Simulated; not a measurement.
# Phonon dispersion of LuN

LuN in the cubic space group Fm3̄m; a = 4.702 Å. The plot shows phonons computed with PBEsol by density-functional perturbation theory on 4 × 4 × 4 wavevectors (a plane-wave cutoff of 420 eV and 16 × 16 × 16 k-points), at the computed lattice constants. Acoustic and optical branches have colours of their own. The density of states beside it is slightly smoothed.

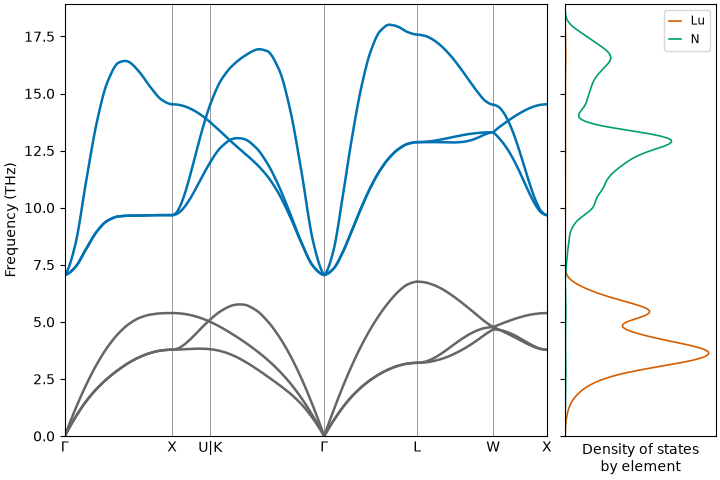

**Which of the acoustic branches coincide along a line from Γ?** Along Γ–X, for example, the two lowest branches coincide: they are the transverse acoustic pair, which reaches 3.78 THz at X.

**What is the highest frequency on the path, in THz and in meV?** 18.01 THz, which is 74.5 meV.

**How many atoms does the primitive cell hold, judging by the number of branches?** Two: there are 6 branches, three for each atom.

**What do the slopes of the acoustic branches at Γ tell?** The slopes of the acoustic branches next to Γ give speeds of sound towards X of 3.9 km/s for the two transverse waves and 5.6 km/s for the longitudinal one.

In the lowest 30 % of the frequency range Lu has 99 % of the density of states, in the highest quarter N has 99 %.

Run time: 7.2 min on 4 threads of Arm Neoverse V2, shared host (DFPT phonons, PBEsol, LuN, 2 atoms, k-mesh 16×16×16, cutoff 420 eV, q-mesh 4×4×4).
